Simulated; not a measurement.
**C2H2O3: one molecule under many settings**

Aim: run C2H2O3 under a spread of inputs, and see what each costs and gives.

Computed with an electronic-structure code, Gaussian basis. Level: the settings change from run to run.

## (1) The relaxed structure

An earlier PBE0-D4 in a triple-zeta def2 set relaxation fixed the geometry.

7 atoms, charge 0, spin multiplicity 1.

Atoms are counted from 1 here; the program's logs count them from 0.

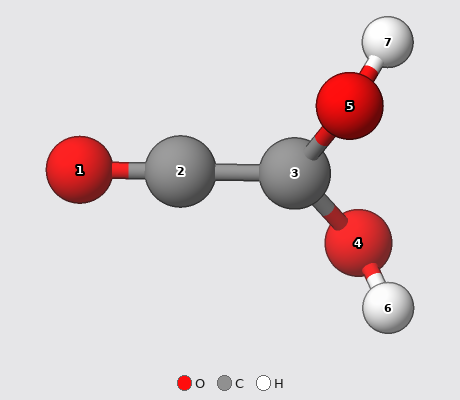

The geometry (oxygen red, carbon grey, hydrogen white); atoms are numbered from 1 in the order of the file.

## (2) RPA/def2-SVP

Set apart from the defaults: atoms shaken by 0.03 Å, correlated electrons set to all.

Contents of in.yaml:

```yaml
crystal:
  periodic: [false, false, false]
  atoms:
    - {symbol: O, position_ang: [0.675597, -2.019032, 1.127780]}
    - {symbol: C, position_ang: [0.329570, -1.061784, 0.620184]}
    - {symbol: C, position_ang: [0.014294, 0.002851, -0.048681]}
    - {symbol: O, position_ang: [-1.042375, 0.757383, 0.342288]}
    - {symbol: O, position_ang: [0.651198, 0.391816, -1.102850]}
    - {symbol: H, position_ang: [-1.807929, 0.576066, -0.202600]}
    - {symbol: H, position_ang: [1.238810, 1.256371, -0.928225]}
basis:
  gaussian: {orbitals: def2-SVP}
hamiltonian: {xc: {name: HF}}
correlation: {method: rpa, electrons: all}
```

The run is started by

```console
$ dft run in.yaml --threads 2 --pin off --events-out ev --progress --plain --max-ram 4352MiB
```

Log:

```text
Functional definition: HF
  name "HF"
  cite "Fock, Z. Phys. 61, 126 (1930) doi:10.1007/BF01340294"
  parent pbe
  exchange = exact_x
  correlation = 0
782 factors; integrals over basis functions are off by at most 1.3e-3 eV
mean field evaluation 1: about -8191.6640 eV, gradient 4.0e1 eV
mean field evaluation 2: about -8191.7914 eV, gradient 4.0e1 eV
mean field evaluation 4: about -8194.9626 eV, gradient 4.6e0 eV
mean field evaluation 8: about -8195.0255 eV, gradient 4.1e-1 eV
mean field -8195.02676917 eV, -301.1616789785 hartree, gradient 1.2e-6 eV, S^2 0.000000; 0 other end points of the search recorded, 0 dependent functions left out
reference -8195.02676917 eV, -301.1616789785 hartree; 19, 19 occupied and 61, 61 virtual orbitals, 782 factors
Total energy: -8218.66418556 eV, -302.0303380088 hartree
```

Wall time 1.1 s (2 threads of Intel Xeon Platinum 8259CL at 2.50GHz, shared host).

## (3) B2GP-PLYP/def2-SVP

Contents of in.yaml:

```yaml
crystal:
  periodic: [false, false, false]
  atoms:
    - {symbol: O, position_ang: [0.686451, -2.025310, 1.192151]}
    - {symbol: C, position_ang: [0.363525, -1.064883, 0.620967]}
    - {symbol: C, position_ang: [-0.002219, 0.022928, -0.025929]}
    - {symbol: O, position_ang: [-1.086229, 0.737911, 0.394229]}
    - {symbol: O, position_ang: [0.701381, 0.439181, -1.118867]}
    - {symbol: H, position_ang: [-1.813897, 0.598373, -0.224472]}
    - {symbol: H, position_ang: [1.212286, 1.223700, -0.883780]}
basis:
  gaussian: {orbitals: def2-SVP}
hamiltonian: {xc: {name: B2GP-PLYP}}
output: {forces: true}
```

The command is unchanged.

Log (excerpt; [...] marks lines left out):

```text
Functional definition: B2GP-PLYP
  name "B2GP-PLYP"
  cite "Karton, Tarnopolsky, Lamère, Schatz & Martin, J. Phys. Chem. A 112, 12868 (2008) doi:10.1021/jp801805p"
  cite "Becke, Phys. Rev. A 38, 3098 (1988) doi:10.1103/PhysRevA.38.3098"
  cite "Lee, Yang & Parr, Phys. Rev. B 37, 785 (1988) doi:10.1103/PhysRevB.37.785"
[...]
781 factors; integrals over basis functions are off by at most 1.1e-3 eV
[...]
mean field -8220.63928913 eV, -302.1029217261 hartree, gradient 6.8e-6 eV, S^2 0.000000; 0 other end points of the search recorded, 0 dependent functions left out
5 core orbitals not correlated: weight in the atoms' cores, before any rotation towards them, 1.000 or more for the frozen orbitals, at most 0.000 for the correlated occupied ones
reference -8220.63936594 eV, -302.1029245489 hartree; 14, 14 occupied and 61, 61 virtual orbitals, 781 factors
second order -25.17283779 eV of doubles, -0.00000000 eV of singles
[...]
Total energy: -8229.70158755 eV, -302.4359550504 hartree
Atom 0 at     0.686451    -2.025310     1.192151 Å, force     0.255773    -0.760618     0.452344 eV/Å
Atom 1 at     0.363525    -1.064883     0.620967 Å, force    -0.038294     0.113875    -0.067794 eV/Å
Atom 2 at    -0.002219     0.022928    -0.025929 Å, force    -0.185658     0.552511    -0.328776 eV/Å
Atom 3 at    -1.086229     0.737911     0.394229 Å, force    -0.089430     0.121920     0.117961 eV/Å
Atom 4 at     0.701381     0.439181    -1.118867 Å, force     0.051870    -0.010552    -0.183990 eV/Å
Atom 5 at    -1.813897     0.598373    -0.224472 Å, force     0.033150    -0.034415    -0.055382 eV/Å
Atom 6 at     1.212286     1.223700    -0.883780 Å, force    -0.027412     0.017278     0.065637 eV/Å
Dipole moment:    -0.101717     0.302636    -0.179996 e Å
```

Run time: 6 s. Hardware: 2 threads of Intel Xeon Platinum 8259CL at 2.50GHz, shared host.

Largest force 0.921 eV/Å, dipole 1.76 D.

## (4) BHLYP/cc-pVDZ

Set apart from the defaults: high accuracy.

in.yaml: that of step 3 with these lines changed.

```diff
@@ -11,4 +11,4 @@
 basis:
-  gaussian: {orbitals: def2-SVP}
-hamiltonian: {xc: {name: B2GP-PLYP}}
-output: {forces: true}
+  gaussian: {orbitals: cc-pVDZ}
+hamiltonian: {xc: {name: BHLYP}}
+accuracy: high
```

Launched as before.

Log:

```text
Functional definition: BHLYP
  name "BHLYP"
  cite "Becke, J. Chem. Phys. 98, 1372 (1993) doi:10.1063/1.464304"
  cite "Becke, Phys. Rev. A 38, 3098 (1988) doi:10.1103/PhysRevA.38.3098"
  cite "Lee, Yang & Parr, Phys. Rev. B 37, 785 (1988) doi:10.1103/PhysRevB.37.785"
  parameter a = 0.5
  exchange = (1 - a)*b88_x + a*exact_x
  correlation = lyp_c
1750 factors; integrals over basis functions are off by at most 9.4e-9 eV
mean field evaluation 1: about -8237.2971 eV, gradient 4.7e1 eV
mean field evaluation 2: about -8236.4311 eV, gradient 5.3e1 eV
mean field evaluation 4: about -8240.9743 eV, gradient 2.7e0 eV
mean field evaluation 8: about -8241.5623 eV, gradient 4.3e-1 eV
mean field evaluation 16: about -8241.5628 eV, gradient 2.4e-4 eV
mean field -8241.56276559 eV, -302.8718453035 hartree, gradient 3.1e-8 eV, S^2 0.000000; 0 other end points of the search recorded, 0 dependent functions left out
reference -8241.56278726 eV, -302.8718460998 hartree; 19, 19 occupied and 61, 61 virtual orbitals, 1750 factors
Total energy: -8241.56278726 eV, -302.8718460998 hartree
```

Wall time 6 s (2 threads of Intel Xeon Platinum 8259CL at 2.50GHz, shared host); peak memory 0.25 GiB.

## (5) B3LYP/ANO-RCC-VTZP

Set apart from the defaults: atoms shaken by 0.15 Å.

Contents of in.yaml:

```yaml
crystal:
  periodic: [false, false, false]
  atoms:
    - {symbol: O, position_ang: [0.483839, -2.252841, 1.194879]}
    - {symbol: C, position_ang: [0.261534, -1.093682, 0.661326]}
    - {symbol: C, position_ang: [-0.052340, 0.047695, -0.012953]}
    - {symbol: O, position_ang: [-1.117489, 0.716176, 0.285860]}
    - {symbol: O, position_ang: [0.790231, 0.071278, -1.016571]}
    - {symbol: H, position_ang: [-1.730050, 0.292021, -0.335411]}
    - {symbol: H, position_ang: [1.183688, 0.945470, -0.713235]}
basis:
  gaussian: {orbitals: ANO-RCC-VTZP}
hamiltonian: {xc: {name: B3LYP}}
output: {forces: true}
```

Launched as before.

Log (excerpt; [...] marks lines left out):

```text
Functional definition: B3LYP
  name "B3LYP"
  cite "Stephens, Devlin, Chabalowski & Frisch, J. Phys. Chem. 98, 11623 (1994) doi:10.1021/j100096a001"
  cite "Becke, Phys. Rev. A 38, 3098 (1988) doi:10.1103/PhysRevA.38.3098"
  cite "Lee, Yang & Parr, Phys. Rev. B 37, 785 (1988) doi:10.1103/PhysRevB.37.785"
  cite "Vosko, Wilk & Nusair, Can. J. Phys. 58, 1200 (1980) doi:10.1139/p80-159"
[...]
1168 factors; their error is unknown
[...]
mean field -8252.69603828 eV, -303.2809855284 hartree, gradient 5.7e-6 eV, S^2 0.000000; 0 other end points of the search recorded, 0 dependent functions left out
[...]
reference -8252.69632612 eV, -303.2809961063 hartree; 19, 19 occupied and 159, 159 virtual orbitals, 1168 factors
Total energy: -8252.69632612 eV, -303.2809961063 hartree
Relativity: scalar
Atom 0 at     0.483839    -2.252841     1.194879 Å, force    -1.113266     7.142298    -3.123127 eV/Å
Atom 1 at     0.261534    -1.093682     0.661326 Å, force     0.049170    -5.732015     3.191351 eV/Å
Atom 2 at    -0.052340     0.047695    -0.012953 Å, force     1.797915    -7.716450     4.818037 eV/Å
Atom 3 at    -1.117489     0.716176     0.285860 Å, force    -2.546427     1.769326    -1.134567 eV/Å
Atom 4 at     0.790231     0.071278    -1.016571 Å, force     2.048930     4.769253    -2.086377 eV/Å
Atom 5 at    -1.730050     0.292021    -0.335411 Å, force    -1.136067     0.856536     0.381565 eV/Å
Atom 6 at     1.183688     0.945470    -0.713235 Å, force     0.899744    -1.088947    -2.046882 eV/Å
Dipole moment:    -0.184843     0.561600    -0.340929 e Å
```

Wall time 14 s (2 threads of Intel Xeon Platinum 8259CL at 2.50GHz, shared host); peak memory 0.49 GiB.

Largest force 9.273 eV/Å, dipole 3.28 D.

## (6) revPBE0/cc-pVTZ

This run has multiplicity 3, coordinates scaled by 0.92, D4 dispersion.

Contents of in.yaml:

```yaml
crystal:
  periodic: [false, false, false]
  atoms:
    - {symbol: O, position_ang: [0.631535, -1.863285, 1.096779]}
    - {symbol: C, position_ang: [0.334443, -0.979693, 0.571290]}
    - {symbol: C, position_ang: [-0.002041, 0.021094, -0.023854]}
    - {symbol: O, position_ang: [-0.999331, 0.678878, 0.362691]}
    - {symbol: O, position_ang: [0.645270, 0.404047, -1.029358]}
    - {symbol: H, position_ang: [-1.668785, 0.550503, -0.206514]}
    - {symbol: H, position_ang: [1.115303, 1.125804, -0.813077]}
basis:
  gaussian: {orbitals: cc-pVTZ}
magnetization: {spin_polarized: true, initial_magnetization: 2}
hamiltonian: {xc: {name: revPBE0}, dispersion: d4}
```

The command is unchanged.

Log:

```text
Functional definition: revPBE0
  name "revPBE0"
  cite "Zhang & Yang, Phys. Rev. Lett. 80, 890 (1998) doi:10.1103/PhysRevLett.80.890"
  cite "Adamo & Barone, J. Chem. Phys. 110, 6158 (1999) doi:10.1063/1.478522"
  cite "Perdew, Burke & Ernzerhof, Phys. Rev. Lett. 77, 3865 (1996) doi:10.1103/PhysRevLett.77.3865"
  parameter a = 0.25
  parameter kappa = 1.245
  parameter beta = 0.06672455060314922
  exchange = (1 - a)*pbe_x(kappa = kappa, mu = beta*pi^2/3) + a*exact_x
  correlation = pbe_c(beta = beta)
967 factors; their error is unknown
mean field evaluation 1: about -8233.0230 eV, gradient 4.5e1 eV
mean field evaluation 2: about -8225.1898 eV, gradient 5.7e1 eV
mean field evaluation 4: about -8239.2300 eV, gradient 4.7e0 eV
mean field evaluation 8: about -8239.3455 eV, gradient 1.5e-1 eV
mean field evaluation 16: about -8239.3453 eV, gradient 1.2e-3 eV
mean field -8239.34531016 eV, -302.7903553194 hartree, gradient 1.6e-5 eV, S^2 2.006972; 0 other end points of the search recorded, 0 dependent functions left out
reference -8239.34533756 eV, -302.7903563264 hartree; 20, 18 occupied and 158, 160 virtual orbitals, 967 factors
Total energy: -8239.61708159 eV, -302.8003427355 hartree
```

Run time: 6.5 s. Hardware: 2 threads of Intel Xeon Platinum 8259CL at 2.50GHz, shared host; peak memory 0.42 GiB.

⟨S²⟩ 2.007.

## (7) SVWN5/6-31G

Set apart from the defaults: atoms shaken by 0.03 Å, density fitting with cc-pVTZ-jkfit.

Contents of in.yaml:

```yaml
crystal:
  periodic: [false, false, false]
  atoms:
    - {symbol: O, position_ang: [0.686472, -2.064376, 1.165610]}
    - {symbol: C, position_ang: [0.333642, -1.108711, 0.581202]}
    - {symbol: C, position_ang: [0.024189, 0.046669, -0.009663]}
    - {symbol: O, position_ang: [-1.066637, 0.744115, 0.346147]}
    - {symbol: O, position_ang: [0.703816, 0.436528, -1.083667]}
    - {symbol: H, position_ang: [-1.803087, 0.615225, -0.288384]}
    - {symbol: H, position_ang: [1.224826, 1.228570, -0.883474]}
basis:
  gaussian: {orbitals: 6-31G, fitting: {mean_field: cc-pVTZ-jkfit}}
hamiltonian: {xc: {name: SVWN5}}
```

Same command.

Log:

```text
Functional definition: SVWN5
  name "SVWN5"
  cite "Dirac, Proc. Camb. Phil. Soc. 26, 376 (1930) doi:10.1017/S0305004100016108"
  cite "Slater, Phys. Rev. 81, 385 (1951) doi:10.1103/PhysRev.81.385"
  cite "Vosko, Wilk & Nusair, Can. J. Phys. 58, 1200 (1980) doi:10.1139/p80-159"
  exchange = slater_x
  correlation = vwn5_c
455 factors; integrals over basis functions are off by at most 2.9e-3 eV
mean field evaluation 1: about -8173.0973 eV, gradient 6.2e1 eV
mean field evaluation 2: about -8155.9544 eV, gradient 1.2e2 eV
mean field evaluation 4: about -8179.5337 eV, gradient 1.2e1 eV
mean field evaluation 8: about -8179.8235 eV, gradient 2.2e-1 eV
mean field evaluation 16: about -8179.8242 eV, gradient 2.0e-5 eV
mean field -8179.82416648 eV, -300.6029936341 hartree, gradient 2.0e-5 eV, S^2 0.000000; 0 other end points of the search recorded, 0 dependent functions left out
reference -8179.82418379 eV, -300.6029942703 hartree; 19, 19 occupied and 30, 30 virtual orbitals, 455 factors
Total energy: -8179.82418379 eV, -300.6029942703 hartree
```

Run time: 0.5 s. Hardware: 2 threads of Intel Xeon Platinum 8259CL at 2.50GHz, shared host.

## (8) RPBE/aug-cc-pVTZ

Options: D4 dispersion, the search for lower states set to light.

Contents of in.yaml:

```yaml
crystal:
  periodic: [false, false, false]
  atoms:
    - {symbol: O, position_ang: [0.686451, -2.025310, 1.192151]}
    - {symbol: C, position_ang: [0.363525, -1.064883, 0.620967]}
    - {symbol: C, position_ang: [-0.002219, 0.022928, -0.025929]}
    - {symbol: O, position_ang: [-1.086229, 0.737911, 0.394229]}
    - {symbol: O, position_ang: [0.701381, 0.439181, -1.118867]}
    - {symbol: H, position_ang: [-1.813897, 0.598373, -0.224472]}
    - {symbol: H, position_ang: [1.212286, 1.223700, -0.883780]}
basis:
  gaussian: {orbitals: aug-cc-pVTZ}
hamiltonian: {xc: {name: RPBE}, dispersion: d4}
scf: {lower_state_search: light}
```

Launched as before.

Log:

```text
Functional definition: RPBE
  name "RPBE"
  cite "Hammer, Hansen & Nørskov, Phys. Rev. B 59, 7413 (1999) doi:10.1103/PhysRevB.59.7413"
  cite "Perdew, Burke & Ernzerhof, Phys. Rev. Lett. 77, 3865 (1996) doi:10.1103/PhysRevLett.77.3865"
  parameter kappa = 0.804
  parameter beta = 0.06672455060314922
  exchange = rpbe_x(kappa = kappa, mu = beta*pi^2/3)
  correlation = pbe_c(beta = beta)
1179 factors; their error is unknown
mean field evaluation 1: about -8240.3371 eV, gradient 7.1e1 eV
mean field evaluation 2: about -8218.1861 eV, gradient 1.3e2 eV
mean field evaluation 4: about -8248.5333 eV, gradient 1.2e1 eV
mean field evaluation 8: about -8248.8758 eV, gradient 1.4e-1 eV
mean field evaluation 16: about -8248.8501 eV, gradient 2.3e-4 eV
mean field -8248.85007694 eV, -303.1396490562 hartree, gradient 2.6e-5 eV, S^2 0.000000; 0 other end points of the search recorded, 0 dependent functions left out
reference -8248.85013879 eV, -303.1396513291 hartree; 19, 19 occupied and 257, 257 virtual orbitals, 1179 factors
Total energy: -8249.29064581 eV, -303.1558396635 hartree
```

It took 5.5 s on 2 threads of Intel Xeon Platinum 8259CL at 2.50GHz, shared host; peak memory 0.36 GiB.

## (9) r2SCAN0/def2-TZVP

Set apart from the defaults: multiplicity 3.

in.yaml: that of step 8 with these lines changed.

```diff
@@ -11,4 +11,5 @@
 basis:
-  gaussian: {orbitals: aug-cc-pVTZ}
-hamiltonian: {xc: {name: RPBE}, dispersion: d4}
-scf: {lower_state_search: light}
+  gaussian: {orbitals: def2-TZVP}
+magnetization: {spin_polarized: true, initial_magnetization: 2}
+hamiltonian: {xc: {name: r2SCAN0}}
+output: {forces: true}
```

Launched as before.

Log (excerpt; [...] marks lines left out):

```text
Functional definition: r2SCAN0
  name "r2SCAN0"
  cite "Bursch, Neugebauer, Ehlert & Grimme, J. Chem. Phys. 156, 134105 (2022) doi:10.1063/5.0086040"
  cite "Furness, Kaplan, Ning, Perdew & Sun, J. Phys. Chem. Lett. 11, 8208 (2020) doi:10.1021/acs.jpclett.0c02405"
  cite "Furness, Kaplan, Ning, Perdew & Sun, J. Phys. Chem. Lett. 11, 9248 (2020) doi:10.1021/acs.jpclett.0c03077"
  parent r2scan
[...]
901 factors; their error is unknown
[...]
mean field -8241.39111122 eV, -302.8655371218 hartree, gradient 4.3e-5 eV, S^2 2.017103; 0 other end points of the search recorded, 0 dependent functions left out
[...]
reference -8241.39111922 eV, -302.8655374158 hartree; 20, 18 occupied and 147, 149 virtual orbitals, 901 factors
Total energy: -8241.39111922 eV, -302.8655374158 hartree
Atom 0 at     0.686451    -2.025310     1.192151 Å, force     0.859005    -2.555030     1.519500 eV/Å
Atom 1 at     0.363525    -1.064883     0.620967 Å, force    -0.176909     0.527112    -0.313490 eV/Å
Atom 2 at    -0.002219     0.022928    -0.025929 Å, force    -0.228550     0.679540    -0.404256 eV/Å
Atom 3 at    -1.086229     0.737911     0.394229 Å, force     0.132892     0.262357    -0.850432 eV/Å
Atom 4 at     0.701381     0.439181    -1.118867 Å, force    -0.464719     0.723903     0.263920 eV/Å
Atom 5 at    -1.813897     0.598373    -0.224472 Å, force     0.103250     0.321891     0.036286 eV/Å
Atom 6 at     1.212286     1.223700    -0.883780 Å, force    -0.224968     0.040226    -0.251526 eV/Å
Dipole moment:    -0.194527     0.578641    -0.344123 e Å
```

It took 10 s on 2 threads of Intel Xeon Platinum 8259CL at 2.50GHz, shared host; peak memory 0.43 GiB.

Largest force 3.094 eV/Å, dipole 3.37 D, ⟨S²⟩ 2.017.

## (10) RPA/def2-SVPD

Options: atoms shaken by 0.03 Å, the search for lower states set to light.

Contents of in.yaml:

```yaml
crystal:
  periodic: [false, false, false]
  atoms:
    - {symbol: O, position_ang: [0.683909, -1.950728, 1.232582]}
    - {symbol: C, position_ang: [0.350525, -1.063689, 0.662788]}
    - {symbol: C, position_ang: [-0.058753, 0.038319, -0.026651]}
    - {symbol: O, position_ang: [-1.066625, 0.769720, 0.400096]}
    - {symbol: O, position_ang: [0.740113, 0.462907, -1.111825]}
    - {symbol: H, position_ang: [-1.784518, 0.626135, -0.226793]}
    - {symbol: H, position_ang: [1.194858, 1.243897, -0.865390]}
basis:
  gaussian: {orbitals: def2-SVPD}
hamiltonian: {xc: {name: PBE0}}
correlation: {method: rpa}
scf: {lower_state_search: light}
```

Launched as before.

Log (excerpt; [...] marks lines left out):

```text
Functional definition: PBE0
  name "PBE0"
  cite "Adamo & Barone, J. Chem. Phys. 110, 6158 (1999) doi:10.1063/1.478522"
  cite "Perdew, Burke & Ernzerhof, Phys. Rev. Lett. 77, 3865 (1996) doi:10.1103/PhysRevLett.77.3865"
  parent pbe
[...]
1227 factors; integrals over basis functions are off by at most 1.0e-3 eV
[...]
mean field -8230.73920214 eV, -302.4740866831 hartree, gradient 7.7e-7 eV, S^2 0.000000; 0 other end points of the search recorded, 0 dependent functions left out
5 core orbitals not correlated: weight in the atoms' cores, before any rotation towards them, 1.000 or more for the frozen orbitals, at most 0.000 for the correlated occupied ones
reference -8195.06742746 eV, -301.1631731428 hartree; 14, 14 occupied and 106, 106 virtual orbitals, 1227 factors
Total energy: -8225.63670203 eV, -302.2865732629 hartree
```

It took 5.5 s on 2 threads of Intel Xeon Platinum 8259CL at 2.50GHz, shared host; peak memory 0.27 GiB.

## (11) All runs side by side

```
             level  charge  multiplicity  geometry  functions  energy (eV)   time
      RPA/def2-SVP       0             1    shaken         80    -8218.664  1.1 s
B2GP-PLYP/def2-SVP       0             1   relaxed         80    -8229.702    6 s
     BHLYP/cc-pVDZ       0             1   relaxed         80    -8241.563    6 s
B3LYP/ANO-RCC-VTZP       0             1    shaken        178    -8252.696   14 s
   revPBE0/cc-pVTZ       0             3    scaled        178    -8239.617  6.5 s
       SVWN5/6-31G       0             1    shaken         49    -8179.824  0.5 s
  RPBE/aug-cc-pVTZ       0             1   relaxed        276    -8249.291  5.5 s
 r2SCAN0/def2-TZVP       0             3   relaxed        167    -8241.391   10 s
     RPA/def2-SVPD       0             1    shaken        125    -8225.637  5.5 s
```

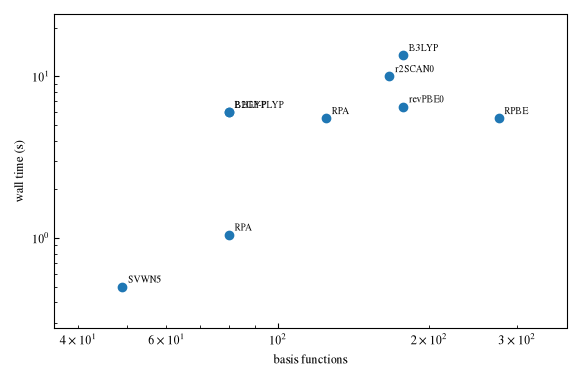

Wall time against the number of basis functions (shared host).

## (12) Outcome

```
                                         quantity                     value
                                             runs                         9
                                         quickest        SVWN5/6-31G, 0.5 s
                                          slowest  B3LYP/ANO-RCC-VTZP, 14 s
spread of total energies, same state and geometry                   19.6 eV
```

What this shows: B3LYP/ANO-RCC-VTZP took 27 times as long as SVWN5/6-31G. The jobs differ in tasks and options as well as level. Total energies at one charge and spin differ by 20 eV between levels, so only differences within one level mean anything. At the PBE0-D4/def2-TZVP geometry and in the same state, runs without warnings or point charges leave forces up to 0.92 eV/Å (B2GP-PLYP/def2-SVP), against 9.3 eV/Å where the atoms were moved.
